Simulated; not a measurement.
# LaVO4 (I4_1/amd):H_i (+1), local modes and isotope shifts

Aim: the vibrational modes that H_i brings to LaVO4 (I4_1/amd) at charge +1. Model: a cell of 144 host atoms with 1 H put in, relaxed beforehand.

Method: plane-wave PAW DFT, PBEsol; finite-displacement force constants among the atoms nearest to a defect, the others at rest.

## 1. The structure

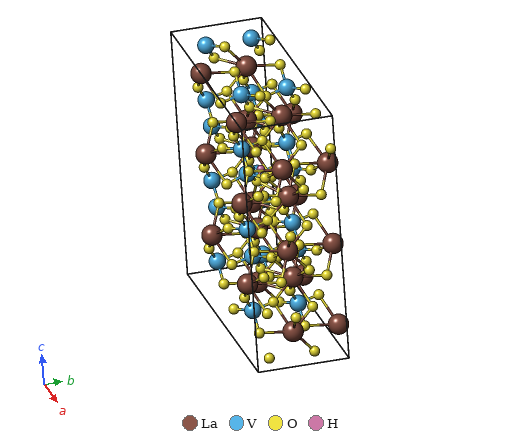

The starting structure, seen from a free direction (lanthanum brown, vanadium blue, oxygen yellow, hydrogen pink). Bonds to atoms that aren't drawn are left out. Some periodic images of atoms are drawn too.

The cell holds 145 atoms: 24 La, 24 V, 96 O and 1 H. Its edges and angles: a = 12.352 Å, b = 12.352 Å, c = 18.527 Å, α = 106.0°, β = 106.0°, γ = 116.6°. It derives from LaVO4 (space group I4_1/amd). Nearest the centre at fractional (0.617, 0.507, 0.406): O94 at 1.14 Å, La121 at 1.75 Å, H145 at 1.84 Å, O125 at 2.05 Å, La122 at 2.65 Å, V87 at 2.79 Å, O126 at 2.92 Å, O79 at 2.93 Å. The cell carries charge +1.

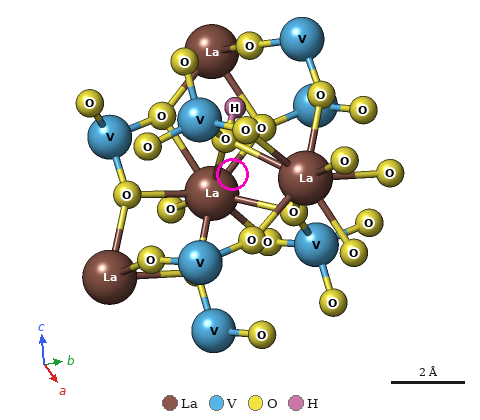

The atoms within 5 Å of the centre. A ring marks the centre wherever it is empty.

The cell's shortest repeat is 12.4 Å.

## 2. Vibrational modes, charge +1

Displacing only the atoms next to the defect is far cheaper than the whole cell and serves for modes that stay there; each atom costs up to six self-consistent solves.

The 5 atoms nearest to the defect's light atom are displaced in turn, the others stay at rest.

File phon.qp1/input.yaml:

```yaml
crystal:
  lattice:
    - [-7.43200125, 7.43200125, 6.48783084]
    - [7.43200125, -7.43200125, 6.48783084]
    - [11.14800187, 11.14800187, -9.73174626]
  atoms:
    - { symbol: La, position: [0.00029623189, -0.00045464802, -0.00058785733] }
    - { symbol: La, position: [0.37447255818, 0.12387842378, 0.16538630499] }
[... 8 atom lines left out ...]
    - { symbol: O, position: [0.29645469256, 0.45944679294, 0.22311661025] }
    - { symbol: O, position: [0.33941267096, 0.2475925255, 0.27647425899] }
[... 3 atom lines left out ...]
    - { symbol: V, position: [0.25168113694, 0.25100904956, 0.3335325189] }
    - { symbol: O, position: [0.25870913223, 0.17155459881, 0.39553099386] }
[... 3 atom lines left out ...]
    - { symbol: O, position: [0.33199000754, 0.42375168761, 0.38994199818] }
[... 28 atom lines left out ...]
    - { symbol: La, position: [0.37339090333, 0.62491142905, 0.49827761702] }
[... 3 atom lines left out ...]
    - { symbol: O, position: [0.04163443385, 0.70232580225, 0.44072080782] }
    - { symbol: O, position: [0.0414808757, 0.87983381402, 0.55833548328] }
    - { symbol: O, position: [0.07774486366, 0.66463199532, 0.60620801788] }
[... 18 atom lines left out ...]
    - { symbol: V, position: [0.62540551351, 0.37461715738, 0.166154664] }
[... 3 atom lines left out ...]
    - { symbol: O, position: [0.54187897724, 0.37914314408, 0.22595813807] }
    - { symbol: O, position: [0.57661129072, 0.16426160285, 0.27307593181] }
[... 2 atom lines left out ...]
    - { symbol: O, position: [0.79819811612, 0.45814160002, 0.22476561816] }
[... 3 atom lines left out ...]
    - { symbol: V, position: [0.62671033102, 0.37559957229, 0.50584513425] }
    - { symbol: V, position: [0.74915572029, 0.25080635251, 0.33339741311] }
[... 1 atom line left out ...]
    - { symbol: O, position: [0.53761790896, 0.20926318206, 0.43680714602] }
    - { symbol: O, position: [0.55830273131, 0.3768704934, 0.57189341912] }
[... 1 atom line left out ...]
    - { symbol: O, position: [0.82808140261, 0.42354154316, 0.39119260694] }
    - { symbol: O, position: [0.61298914331, 0.48986812656, 0.46313761535] }
    - { symbol: O, position: [0.79722975431, 0.45196613168, 0.55378790381] }
[... 20 atom lines left out ...]
    - { symbol: O, position: [0.57792089727, 0.66630609337, 0.27239870878] }
[... 3 atom lines left out ...]
    - { symbol: O, position: [0.83546264293, 0.7447813495, 0.27461894402] }
    - { symbol: La, position: [0.49345432286, 0.49934763306, 0.32644176983] }
    - { symbol: La, position: [0.88199483075, 0.63017415203, 0.50056452884] }
    - { symbol: V, position: [0.62554440171, 0.87347632105, 0.49881927779] }
    - { symbol: V, position: [0.75048357653, 0.74908224246, 0.33290869676] }
    - { symbol: O, position: [0.75165886819, 0.66239267344, 0.39121272527] }
    - { symbol: O, position: [0.54022705998, 0.70055758228, 0.43849069928] }
[... 1 atom line left out ...]
    - { symbol: O, position: [0.57996508397, 0.6434048356, 0.59049324413] }
    - { symbol: O, position: [0.83466807497, 0.92173291053, 0.39211642003] }
[... 1 atom line left out ...]
    - { symbol: O, position: [0.79805421873, 0.95529497126, 0.5567012525] }
    - { symbol: O, position: [0.84786420559, 0.74595568132, 0.61369909379] }
[... 3 atom lines left out ...]
    - { symbol: V, position: [0.7519545332, 0.74721572506, 0.6643785476] }
[... 8 atom lines left out ...]
    - { symbol: H, position: [0.59920707588, 0.54975385572, 0.50399776357] }
  host:
    repeats: [2, 2, 3]
    atoms:
      - { symbol: La, position: [0.0, 0.0, 0.0] }
      - { symbol: La, position: [0.75, 0.25, 0.5] }
      # ... 10 more atoms of the perfect host
total_charge: 1
basis:
  ecutwfc: 420
  xc_grid: 2
hamiltonian:
  xc: pbesol
kpoints:
  mp_grid: { grid: [1, 1, 1] }
scf:
  occupations: { method: fermi_dirac, width: 0.01 }
  max_iter: 80
output: {}
checkpoint:
  read: "../qp1.relax_smeared.run"
  write: "../phon.qp1.run"
  compress: false
  write_wavefunctions: false
  write_every: 100000
phonons:
  supercell: [1, 1, 1]
  displaced_sites: [86, 93, 127, 131, 144]
```

Launch:

```
$ dft run input.yaml --threads 4 --pin off --max-ram 15073MiB --backend cpu --events-out ev --progress --plain --runs-dir out
```

Numbers of over 12 decimals in the logs are rounded to 6 here.

The log of the run:

```text
[... repeated set-up lines and file paths are left out, and long positions are rounded to six places ...]
Engine: dft, aarch64-unknown-linux-gnu
Pseudopotentials: kind: paw
Pseudopotential: La, paw, valence charge 11, recommended cutoff 420 eV (normal), La.paw
Pseudopotential: V, paw, valence charge 13, recommended cutoff 420 eV (normal), V.paw
Pseudopotential: O, paw, valence charge 6, recommended cutoff 420 eV (normal), O.paw
Pseudopotential: H, paw, valence charge 1, recommended cutoff 420 eV (normal), H.paw
Functional definition: PBEsol
  exchange = pbesol_x
  correlation = pbesol_c
Crystal: 145 atoms, lattice volume = 2150.118 Å³
Basis set: ecut = 420 eV, 42057 PW (Γ), exchange–correlation on 180×180×250 points (8 copies of the dense FFT grid, shifted against one another)
Bands: 721, of which v1, the nominal top of the filled ones, is band 576 counted from 1 (575 counted from 0)
Symmetry: 1 space group operations
k-points: 1
Non-local potential: La, projectors of the file, l = 0: 3, l = 1: 2, l = 2: 2, l = 3: 3
Non-local potential: V, projectors of the file, l = 0: 3, l = 1: 2, l = 2: 3, l = 3: 1
Non-local potential: O, projectors of the file, l = 0: 2, l = 1: 2, l = 2: 1
Non-local potential: H, projectors of the file, l = 0: 2, l = 1: 1
PAW form: soft (Blöchl's): semilocal exchange-correlation on the pseudo side does not see the compensation charge
PAW frozen core: La, regenerated for the run's functional, and the local potential with it (the file was generated under x = pbe(κ = 0.804, μ = 0.219515), c = pbe(β = 0.066725))
PAW frozen core: V, regenerated for the run's functional, and the local potential with it (the file was generated under x = pbe(κ = 0.804, μ = 0.219515), c = pbe(β = 0.066725))
PAW frozen core: O, regenerated for the run's functional, and the local potential with it (the file was generated under x = pbe(κ = 0.804, μ = 0.219515), c = pbe(β = 0.066725))
PAW one-centre angular grid: La, 590 points (default); XC on 64 Gauss nodes
PAW one-centre angular grid: V, 590 points (default); XC on 64 Gauss nodes
PAW one-centre angular grid: O, 110 points (default); XC on 64 Gauss nodes
PAW one-centre angular grid: H, 110 points (default); XC on 64 Gauss nodes
Initial density: read from a saved state, or passed on in memory by an earlier SCF of this step, an earlier step, the calling program or the single point that the run made first
Stability of the state it starts from, as read at its close in the unpolarized treatment: not read negative (Ritz values of 1 − χ₀K, real part plus size of imaginary part, from 1.1 to 1.2, by its mixing steps under no symmetry)
Initial wavefunctions: those read from a saved state, or passed on in memory by an earlier step or the calling program
Functional: x = pbesol(κ = 0.804, μ = 0.123457), c = pbesol(β = 0.046)
iter 1 solved again at ethr=1.72e-12 eV; its pass at ethr=3.10e-3 eV (dr2=1.98e-8 eV) is discarded
SCF iter   1: F=—  HF=-271180.881550 eV  |F-HF|=—  |Δ(HF+E_count)|=         —  Δρ=9.06e-7  dr2=1.97e-8  ethr=1.72e-12  ⟨swp⟩=4.0  Hψ=2585  notcnv=0
preconditioner: auto → Resta (q_TF=auto, 2.459 Å⁻¹)  ε∞=5.6  [insulator: Δε(μ)=2.938 eV  Ē_g=11.315 eV  σ=0.010 eV  W_gap=1.00  n_scr=534 (ndim 8)  ℏωp=24.2 eV  f_vac=0.094  D(μ)=0.00/eV (n_scr^D=0)  ε∞_Penn≈5.6]
SCF iter   2: F=—  HF=-271180.881550 eV  |F-HF|=—  |Δ(HF+E_count)|=   4.89e-9  Δρ=5.93e-7  dr2=1.01e-8  ethr=1.71e-12  ⟨swp⟩=3.0  Hψ=1220  notcnv=0
SCF iter   3: F=—  HF=-271180.881550 eV  |F-HF|=—  |Δ(HF+E_count)|=   3.09e-9  Δρ=4.93e-7  dr2=7.26e-9  ethr=1.00e-12  ⟨swp⟩=2.0  Hψ=1226  notcnv=0
SCF iter   4: F=—  HF=-271180.881550 eV  |F-HF|=—  |Δ(HF+E_count)|=   2.85e-9  Δρ=3.06e-7  dr2=2.65e-9  ethr=1.00e-12  ⟨swp⟩=2.0  Hψ=1194  notcnv=0
SCF iter   5: F=—  HF=-271180.881550 eV  |F-HF|=—  |Δ(HF+E_count)|=  1.16e-10  Δρ=9.47e-8  dr2=1.57e-10  ethr=1.00e-12  ⟨swp⟩=2.0  Hψ=726  notcnv=0
[...]
SCF 8 converged in 12 iterations: F = -271180.881477 eV  dr2 = 2.88e-12
[...]
SCF 9 converged in 6 iterations: F = -271180.881428 eV  dr2 = 4.72e-12
[...]
SCF 10 converged in 11 iterations: F = -271180.881549 eV  dr2 = 3.88e-12
[...]
SCF 11 converged in 6 iterations: F = -271180.881527 eV  dr2 = 2.83e-12
[...]
SCF 12 converged in 12 iterations: F = -271180.881544 eV  dr2 = 1.43e-12
[...]
SCF 13 converged in 6 iterations: F = -271180.881540 eV  dr2 = 2.46e-12
[...]
SCF 14 converged in 12 iterations: F = -271180.881408 eV  dr2 = 3.36e-12
[...]
SCF 27 converged in 6 iterations: F = -271180.881467 eV  dr2 = 3.48e-12
[...]
SCF 28 converged in 11 iterations: F = -271180.881527 eV  dr2 = 4.09e-12
[...]
SCF 29 converged in 6 iterations: F = -271180.881548 eV  dr2 = 3.01e-12
[...]
SCF 30 converged in 13 iterations: F = -271180.881485 eV  dr2 = 2.73e-12
[...]
SCF 31 converged in 6 iterations: F = -271180.881521 eV  dr2 = 4.54e-12
SCF converged after 7 iterations
Free energy (F): -271180.881550 eV
Harris-Foulkes:  -271180.881550 eV  (|F-HF|=1.16e-10)
Internal energy: -271180.881550 eV  (E = F + TS)
E sigma→0 (E₀):  -271180.881550 eV
Fermi energy:    7.435398 eV
--- Per-component energies (eV) ---
  E_band       = -8954.008329
  E_kinetic    = 29430.449088
  E_local      = -87767.620437  (includes V_loc(G=0)·N_el)
  E_nonlocal   = 5796.430899
  E_hartree    = 34831.643596
  E_xc         = -13413.260376
  E_vxc        = -16448.932964  (∫ρ·V_xc dr)
  E_paw        = -168524.071439  (= ΣΔE_a)
  E_vpaw       = -9627.863274  (= ΣTr[D̂ρ^β])
  E_aug_tail   = 0.241082  (compensation charges beyond the density's cutoff)
  E_ewald      = -71545.742129
  E_core_change = 11.048165  (= ΣΔE_core)
  E_smearing   = -0.000000  (= −TS)
  E_closure    = 0.000000  (closes the sum)
  E_deformation_potential = 16.320908  (in the stress; not in F)
  Σ components = -271180.881550   (vs F -271180.881550, Δ=0.00e0)
--- Forces (eV/Å), atoms counted from 1 ---
  atom   1  La    -0.00090232    -0.00058194     0.00030207
  atom   2  La    -0.00072604    -0.00021539     0.00183044
  [... 9 atoms left out ...]
  atom  12  O     -0.00123089     0.00174973     0.00190370
  [... 8 atoms left out ...]
  atom  21  O      0.00040566     0.00094452     0.00026293
  [... 57 atoms left out ...]
  atom  79  O     -0.00135368     0.00020667     0.00040781
  [... 7 atoms left out ...]
  atom  87  V     -0.00109147    -0.00309406    -0.00809389
  [... 6 atoms left out ...]
  atom  94  O     -0.00901208    -0.00369269    -0.00195839
  [... 26 atoms left out ...]
  atom 121  La    -0.00017799     0.00081315     0.00204306
  atom 122  La    -0.00149726     0.00098558    -0.00251879
  [... 2 atoms left out ...]
  atom 125  O      0.00062521    -0.00039233     0.00117450
  atom 126  O     -0.00016584    -0.00036032     0.00030432
  [... 18 atoms left out ...]
  atom 145  H      0.00953226     0.00421971     0.00077538
  max |Σ_I F_I| component: 1.10e-6 eV/Å
--- Band table (eV) ---
  k-point 0: bands = ["-57.7881", "-57.2986", "-57.2758", "-57.1859", [... 713 left out ...] "11.5525", "11.5525", "11.5568", "11.5598"]
--- Phonons: 30 displaced members + reference (amplitude 0.0025 Å, Σ member SCF iterations 278) ---
  symmetry images taken by strict's conditions (phonons.symmetry_images: auto; settled by no image being taken that strict refuses)
  force constants formed among 5 of 145 sites (V 86, O 93, O 127, O 131, H 144); the other 140 at rest. The modes move the named sites alone.
  the frequencies, the zero-point energy and the sums are of the block with the acoustic sum rule laid on its rows. Row sums over every site: 2.8e-4 eV/Å² at the most
  transpose residual: 1.5e-4 eV/Å²
  largest component of a force at the reference: 9.5e-3 eV/Å on a named site, 4.4e-3 eV/Å on a site at rest
  frequencies among the named sites at Γ of the cell (cm⁻¹): 196.58 249.97 260.33 270.55 311.28 321.78 345.49 521.93 562.63 647.07 661.08 761.47 789.08 1022.23 3013.89
  unstable modes among the named sites: 0
  frequencies as built, with no sum rule (cm⁻¹): 196.58 249.98 260.33 270.55 311.28 321.78 345.49 521.93 562.63 647.08 661.08 761.48 789.08 1022.24 3013.90
  zero-point energy: 0.615915 eV/cell   skipped modes (ω ≤ 0): 0
  not written: the harmonic force-constant file, the file of eigenvectors (these modes' are written with the force constants), the density of states and the dispersion, which are of every site
```

Elapsed: 35 min, on 4 threads of Arm Neoverse V1, shared host; peak memory 4.4 GiB; 2.3 h of CPU time.

Frequencies (cm⁻¹): 197, 250, 260, 271, 311, 322, 345, 522, 563, 647, 661, 761, 789, 1022, 3014.

The highest modes, neighbours within 0.3 cm⁻¹ together, with the atoms that hold the largest share of the mass-weighted motion:

```csv
mode (cm⁻¹),modes,mostly on,share
3014,1,H145,0.94
1022,1,H145,0.94
789,1,H145,0.77
761,1,O132,0.75
661,1,O94,0.62
647,1,3 O atoms,0.89
563,1,V87,0.95
522,1,V87,0.97
345,1,3 O atoms,0.93
322,1,V87 and 3 O,0.99
311,1,O128,0.77
271,1,2 O atoms,0.97
```

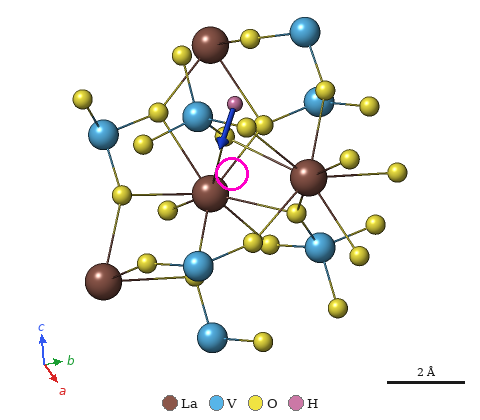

Displacements in the mode at 3014 cm⁻¹; arrows are exaggerated. A ring marks the centre wherever it is empty.

The same force constants with one atom's mass changed (harmonic; one of equivalent atoms and modes; a selection: the three modes with most weight on each atom were tried, and rows pass where the shift fits the atom's share). 0.113 u is the muon, whose zero-point motion makes the harmonic value poor.

```csv
atom,mass (u),new mass (u),mode (cm⁻¹),with the new mass (cm⁻¹),old over new
H145,1.008,0.113,3014,8737,0.345
H145,1.008,0.113,1022,2979,0.343
H145,1.008,2.014,3014,2198,1.371
H145,1.008,2.014,1022,754,1.356
H145,1.008,3.016,3014,1849,1.630
O94,15.999,17.999,661,636,1.039
O128,15.999,17.999,647,620,1.043
O128,15.999,17.999,311,296,1.050
O94,15.999,17.999,260,249,1.047
O94,15.999,17.999,250,237,1.055
O128,15.999,17.999,197,190,1.033
```

## 3. Summary of results

| Quantity | Value |
| --- | --- |
| atoms displaced | 5 |
| highest modes | 3014, 1022, 789, 761 cm⁻¹ |
| highest mode lies on | H145, share 0.94 |

**Reading.** The highest mode among the displaced atoms lies at 3014 cm⁻¹, with a share of 0.94 on H145. More than 3 % above the host's highest zone-centre mode (928 cm⁻¹, from a linear-response run of the host's unit cell, which may be at another functional or a lower cutoff, so it is good to some per cent) lie 3014 cm⁻¹ (H145), 1022 cm⁻¹ (H145). A mode above the host's spectrum can't spread into the crystal, and holding atoms can only lower the highest mode, so that one is local unless the host has higher modes off the zone centre. In the relaxed cell the nearest neighbours of H145 are O94 at 1.01 Å, O128 at 1.84 Å and V87 at 2.33 Å. Deuterium moves the 3014 cm⁻¹ mode to 2198 cm⁻¹, a ratio of 1.371 against √2 = 1.414 for a hydrogen on a fixed wall. These values are harmonic: anharmonicity lowers a free stretch of hydrogen by some per cent, and for hydrogen in a short hydrogen bond or a bridge it is much larger. Limits: harmonic modes at zero temperature, the far atoms held, one cell of 145 atoms sampled at the zone centre, and PBEsol's own bond lengths, which move frequencies by a few per cent.

[Logs are printed without paths, hosts, clocks, repeated set-up lines and the standing remarks that a program may print on its own settings, such as how far it seeks lower states.]

[Hosts, paths, dates, database ids (printed as entryN), source tags and the programs' standing remarks are cut or masked in the printed files.]

[For some hosts the program warned that the k-mesh of the response run may be too coarse for force constants and the static dielectric constant; such warnings are not shown here.]
